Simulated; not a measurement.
# Tb: convergence and level of theory in optics, part 2 of 2

Aim: to see which settings the spectrum of Tb depends on, and what each costs.

DFT, PBE, plane-wave PAW, default files, scalar-relativistic, independent-particle optical response without local fields.

So far. Step 3 (Functional LDA): The conductivity's main peak above 1 eV goes from 1.93 to 1.92 eV, the Drude plasma energy along the first axis goes from 2.94 to 2.97 eV and the centre of weight of the strongest loss peak goes from 11.5 to 11.3 eV, at about the same cost.

In doubt: a part-filled 4f shell, where there is one, can sit in one of many states, so energies may not be the lowest and differences between runs may mislead.

## (5) Spin-orbit coupling

Does spin-orbit coupling matter here? It needs spinor wave functions, so it costs several times more.

This step: DFT, PBE, plane-wave PAW, default files, with spin-orbit coupling, independent-particle optical response without local fields.

Input file input.yaml:

```yaml
crystal:
  lattice:
    - [3.601, 0.0, 0.0]
    - [-1.8005, 3.118557479, 0.0]
    - [0.0, 0.0, 5.6936]
  atoms:
    - { symbol: Tb, position: [0.6666666667, 0.3333333333, 0.75], spin: 6.0, spin_axis: [0.0, 0.0, 1.0] }
    - { symbol: Tb, position: [0.3333333333, 0.6666666667, 0.25], spin: 6.0, spin_axis: [0.0, 0.0, 1.0] }
magnetization:
  noncollinear: true
  spin_orbit: true
kpoints:
  mp_grid: { grid: [9, 9, 5] }
scf:
  occupations: { method: fermi_dirac, width: 0.05 }
hamiltonian:
  xc: pbe
  pseudopotentials: { kind: paw_fr }
output:
  optics:
    e_range: [0, 20]
    de: 0.05
    sigma: 0.15
    drude_damping: 0.03
    nscf_kmesh: { grid: [12, 12, 6] }
    bands: { spectra_wanted_up_to: 20 }
```

Launch:

```console
$ dft run input.yaml --threads 4 --pin off --max-ram 8192MiB --backend cpu --events-out ev --progress --plain --runs-dir out
```

Numbers of over 12 decimals in the logs are rounded to 6 here.

Output:

```text
Warning: scf.convergence.dr2_threshold = 1e-7 eV is looser than 1e-11 eV, the default for `output.optics` on PAW and all-electron files: empty levels that such a close leaves unsettled move lines of the spectra; set scf.convergence.dr2_threshold to the tightest value that every SCF of the run reaches
band count auto-derived: 60 (N_el = 38.0; filled up to band 38; 46 by the electrons, moments and atoms)
Engine: dft, x86_64-unknown-linux-gnu
Pseudopotentials: kind: paw_fr
Pseudopotential: Tb, paw_fr, valence charge 19, recommended cutoff 420 eV (normal), Tb.paw#standard-fr
Functional definition: PBE
  parameter kappa = 0.804
  parameter beta = 0.066725
  exchange = pbe_x(kappa = kappa, mu = beta*pi^2/3)
  correlation = pbe_c(beta = beta)
Crystal: 2 atoms, lattice volume = 63.939 Å³
Basis set: ecut = 420 eV, 1231 PW (Γ)
Bands: 60, of which v1, the nominal top of the filled ones, is band 38 counted from 1 (37 counted from 0)
Symmetry: 12 space group operations + 12 with time reversal
Magnetic group: BNS 194.270 (UNI 1500), of the structure as read, at distance tolerance 4.0e-5 Å
k-points: 36 of 405 (time reversal used)
Projection manifold: j_resolved (fully-relativistic pseudo-atomic orbitals)
Non-local potential: Tb, projectors of the file, l = 0: 3, l = 1: 4, l = 2: 4, l = 3: 6
PAW form: soft (Blöchl's): semilocal exchange-correlation on the pseudo side does not see the compensation charge
PAW one-centre angular grid: Tb, 590 points (default); XC on 64 Gauss nodes
Initial density: superposition of atomic densities (chi_scale 0.1, normalization cell)
Starting moments: Σ|m| = 12 μB on 2 of 2 sites
Initial wavefunctions: pseudopotential atomic-orbital guess
Functional: x = pbe(κ = 0.804, μ = 0.219515), c = pbe(β = 0.066725)
SCF iter   1: F=—  HF=-19907.417140 eV  |F-HF|=—  |Δ(HF+E_count)|=         —  Δρ=3.92e-1  dr2=4.68e-1  dr2_m=2.26e1  ethr=3.10e-3  |M|=1.25e1 ∫|m|=1.25e1 μB  |m|>n=0.0e0 m-floor=0.0e0 τ_xc=5.2e-15 mc-row=0.0e0  β_m=0.30  ⟨swp⟩=7.2  Hψ=11180  notcnv=0  defer=2
Mixer restart at iter 1: flushing history
preconditioner: auto → Kerker (q_TF=auto, 2.502 Å⁻¹)  [metal: Δε(μ)=0.016 eV  Ē_g=10.136 eV  σ=0.050 eV  W_gap=0.08  n_scr=22 (ndim 8)  ℏωp=27.1 eV  f_vac=0.000  D(μ)=9.44/eV (n_scr^D=134)]
spin=Noncollinear: Kerker preconditioning applied to the charge; magnetization (m_x, m_y, m_z) channels mix plain (no charge-response kernel on spin).
SCF iter   2: F=—  HF=-19908.232461 eV  |F-HF|=—  |Δ(HF+E_count)|=   8.15e-1  Δρ=2.90e-1  dr2=1.73e-1  dr2_m=1.24e1  ethr=1.23e-3  |M|=1.25e1 ∫|m|=1.25e1 μB  |m|>n=0.0e0 m-floor=0.0e0 τ_xc=4.3e-3 mc-row=0.0e0  β_m=0.65  ⟨swp⟩=3.0  Hψ=4153  notcnv=0  defer=38
SCF iter   3: F=—  HF=-19912.605327 eV  |F-HF|=—  |Δ(HF+E_count)|=    4.37e0  Δρ=3.79e-2  dr2=7.70e-1  dr2_m=1.21e-2  ethr=4.55e-4  |M|=1.23e1 ∫|m|=1.23e1 μB  |m|>n=0.0e0 m-floor=0.0e0 τ_xc=9.1e-3 mc-row=0.0e0  β_m=0.51  ⟨swp⟩=5.9  Hψ=6263  notcnv=0  defer=41
[...]
SCF iter   6: F=—  HF=-19909.462362 eV  |F-HF|=—  |Δ(HF+E_count)|=   3.49e-1  Δρ=2.49e-3  dr2=4.15e-3  dr2_m=9.17e-5  ethr=1.18e-4  |M|=1.22e1 ∫|m|=1.22e1 μB  |m|>n=0.0e0 m-floor=0.0e0 τ_xc=4.8e-3 mc-row=0.0e0  β_m=0.94  ⟨swp⟩=3.3  Hψ=5016  notcnv=0  defer=45
SCF iter   7: F=—  HF=-19909.442045 eV  |F-HF|=—  |Δ(HF+E_count)|=         —  Δρ=7.24e-3  dr2=4.90e-3  dr2_m=8.14e-3  ethr=1.09e-5  |M|=1.21e1 ∫|m|=1.21e1 μB  |m|>n=0.0e0 m-floor=0.0e0 τ_xc=4.1e-3 mc-row=0.0e0  β_m=0.94  ⟨swp⟩=2.8  Hψ=4742  notcnv=0  defer=74
Mixer restart at iter 7: flushing history
iteration 7: the lowest order of the open f orbitals that was found in this iteration's bands is taken; the next order that was found lies 88 meV over it there
SCF iter   8: F=—  HF=-19909.520299 eV  |F-HF|=—  |Δ(HF+E_count)|=   7.83e-2  Δρ=2.76e-3  dr2=7.31e-4  dr2_m=1.27e-3  ethr=1.09e-5  |M|=1.21e1 ∫|m|=1.21e1 μB  |m|>n=0.0e0 m-floor=0.0e0 τ_xc=6.9e-3 mc-row=0.0e0  β_m=0.97  ⟨swp⟩=3.0  Hψ=4411  notcnv=0  defer=74
[...]
SCF iter  12: F=—  HF=-19909.524846 eV  |F-HF|=—  |Δ(HF+E_count)|=         —  Δρ=1.26e-3  dr2=7.17e-4  dr2_m=2.34e-4  ethr=2.64e-7  |M|=1.19e1 ∫|m|=1.19e1 μB  |m|>n=0.0e0 m-floor=0.0e0 τ_xc=9.6e-3 mc-row=0.0e0  β_m=0.87  ⟨swp⟩=2.9  Hψ=4037  notcnv=0  defer=76
Mixer restart at iter 12: flushing history
SCF iter  13: F=—  HF=-19909.527998 eV  |F-HF|=—  |Δ(HF+E_count)|=   3.15e-3  Δρ=1.07e-2  dr2=5.42e-2  dr2_m=1.44e-2  ethr=2.64e-7  |M|=1.21e1 ∫|m|=1.21e1 μB  |m|>n=0.0e0 m-floor=0.0e0 τ_xc=9.6e-3 mc-row=0.0e0  β_m=0.37  ⟨swp⟩=3.0  Hψ=4924  notcnv=0  defer=76  recentre
SCF iter  14: F=—  HF=-19909.524834 eV  |F-HF|=—  |Δ(HF+E_count)|=   3.16e-3  Δρ=9.58e-4  dr2=4.50e-4  dr2_m=1.34e-4  ethr=2.64e-7  |M|=1.19e1 ∫|m|=1.19e1 μB  |m|>n=0.0e0 m-floor=0.0e0 τ_xc=9.6e-3 mc-row=0.0e0  β_m=0.38  ⟨swp⟩=3.0  Hψ=4991  notcnv=0  defer=76
SCF iter  15: F=—  HF=-19909.524816 eV  |F-HF|=—  |Δ(HF+E_count)|=   1.83e-5  Δρ=3.42e-4  dr2=5.29e-5  dr2_m=1.72e-5  ethr=2.64e-7  |M|=1.20e1 ∫|m|=1.20e1 μB  |m|>n=0.0e0 m-floor=0.0e0 τ_xc=9.6e-3 mc-row=0.0e0  β_m=0.42  ⟨swp⟩=1.0  Hψ=2171  notcnv=0  defer=76
SCF iter  16: F=—  HF=-19909.524817 eV  |F-HF|=—  |Δ(HF+E_count)|=   9.85e-7  Δρ=1.00e-4  dr2=3.45e-6  dr2_m=1.47e-6  ethr=1.39e-7  |M|=1.20e1 ∫|m|=1.20e1 μB  |m|>n=0.0e0 m-floor=0.0e0 τ_xc=9.6e-3 mc-row=0.0e0  β_m=0.71  ⟨swp⟩=1.1  Hψ=2085  notcnv=0  defer=76
SCF iter  17: F=—  HF=-19909.524820 eV  |F-HF|=—  |Δ(HF+E_count)|=   3.06e-6  Δρ=1.95e-4  dr2=1.80e-5  dr2_m=4.62e-6  ethr=9.08e-9  |M|=1.20e1 ∫|m|=1.20e1 μB  |m|>n=0.0e0 m-floor=0.0e0 τ_xc=9.6e-3 mc-row=0.0e0  β_m=0.71  ⟨swp⟩=2.0  Hψ=2459  notcnv=0  defer=76
SCF iter  18: F=—  HF=-19909.524820 eV  |F-HF|=—  |Δ(HF+E_count)|=   2.21e-7  Δρ=6.52e-5  dr2=1.79e-6  dr2_m=6.23e-7  ethr=9.08e-9  |M|=1.20e1 ∫|m|=1.20e1 μB  |m|>n=0.0e0 m-floor=0.0e0 τ_xc=9.5e-3 mc-row=0.0e0  β_m=0.85  ⟨swp⟩=2.0  Hψ=2902  notcnv=0  defer=76
SCF iter  19: F=—  HF=-19909.524820 eV  |F-HF|=—  |Δ(HF+E_count)|=   2.05e-7  Δρ=2.32e-5  dr2=1.79e-7  dr2_m=7.91e-8  ethr=4.70e-9  |M|=1.20e1 ∫|m|=1.20e1 μB  |m|>n=0.0e0 m-floor=0.0e0 τ_xc=9.5e-3 mc-row=0.0e0  β_m=0.93  ⟨swp⟩=1.8  Hψ=2263  notcnv=0  defer=76
SCF iter  20: F=-19909.524820 eV  HF=-19909.524820 eV  |F-HF|=1.10e-8  |Δ(HF+E_count)|=   6.29e-8  Δρ=5.28e-6  dr2=1.48e-8  dr2_m=3.20e-9  ethr=2.63e-10  |M|=1.19e1 ∫|m|=1.20e1 μB  |m|>n=0.0e0 m-floor=0.0e0 τ_xc=9.5e-3 mc-row=0.0e0  ⟨swp⟩=12.5  Hψ=8413  notcnv=0
SCF 1 converged in 20 iterations: F = -19909.524820 eV  dr2 = 1.48e-8
[...]
NSCF: frozen V_eff on 76 k-points
```

Wall time 51 min (4 threads of Intel Xeon at 2.50GHz (Skylake/Cascade Lake), shared host); peak memory 3.9 GiB.

The run was cut off at the time limit after its SCF cycle had converged; no result of it is taken.

## (6) Runs side by side

Missteps, static runs and runs along another axis are left out of this table.

Times are for 4 threads of Intel Xeon at 2.50GHz (Skylake/Cascade Lake), shared host. The series side by side:

| no. | run | main peak of the optical conductivity above 1 eV, first axis (eV) | centre of weight of the strongest loss peak in the window (eV) | Drude plasma energy, first axis (eV) | time | memory (GiB) |
| --- | --- | --- | --- | --- | --- | --- |
| 1 | spectrum | 1.931 | 11.47 | 2.939 | 4.9 min | 2.3 |
| 2 | functional LDA | 1.917 | 11.32 | 2.974 | 5.4 min | 2.3 |
| 3 | functional r2SCAN | 2.789 | 12.66 | 3.031 | 24 min | 3.4 |

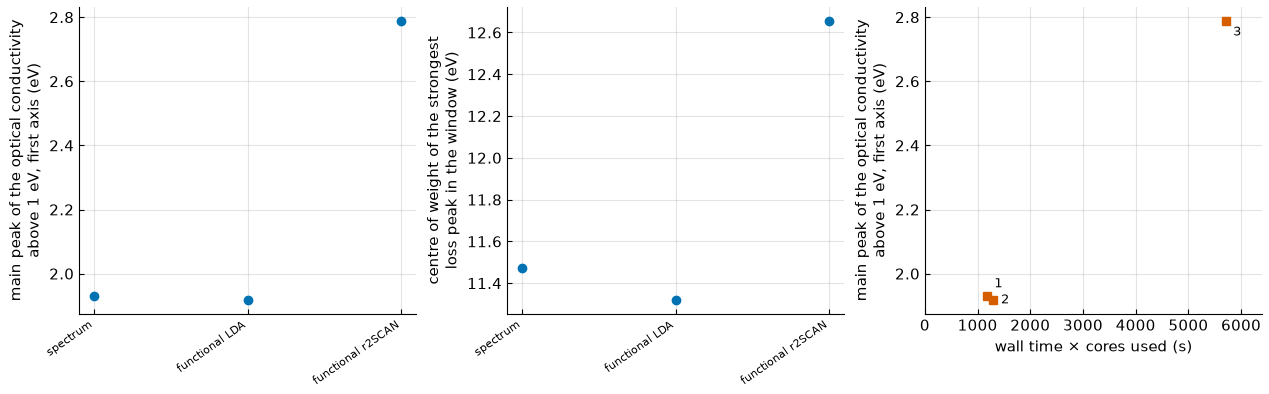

The series as plots; the last panel sets the first result against cost, with the runs numbered as in the table.

## (7) Results

```yaml
main_peak_of_the_optical_conductivity_above_1_ev_first_axis: 1.93 eV
drude_plasma_energy_first_axis: 2.94 eV
centre_of_weight_of_the_strongest_loss_peak_in_the_window_first_axis: 11.5 eV
```

What this shows: The Drude plasma energy along the first axis moves most in “functional r2SCAN” (+3 %) and “functional LDA” (+1 %). Along x the bare Drude plasma energy is 2.9 eV; Re ε first rises through zero at 11.20 eV, higher, since interband strength adds to the carriers'. In the base run ε includes the program's bounded estimate of what the bands above those summed add. The carriers' damping of 0.03 eV is typed, not computed; at 0.8 eV the carriers give 1 % of Im ε along the first axis; the rest comes from the sum over bands, which at low energy also holds close bands and the noise of the mesh. Open f shells are treated without a Hubbard term, which puts f bands too near the Fermi level. Spin-orbit coupling is left out of the base run although heavy atoms are present. The magnetic state comes from one start and need not be the lowest. The Fermi-Dirac width of 0.05 eV acts as an electron temperature of 580 K in the carriers' term. Besides steps told in other documents, this task had 1 step that ran out of time; those not told in a step above aren't shown.

[Logs are printed without paths, hosts, clocks, repeated set-up lines and the standing remarks that a program may print on its own settings, such as how far it seeks lower states.]

[Hosts, paths, dates, database ids (printed as entryN), source tags and the programs' standing remarks are cut or masked in the printed files.]
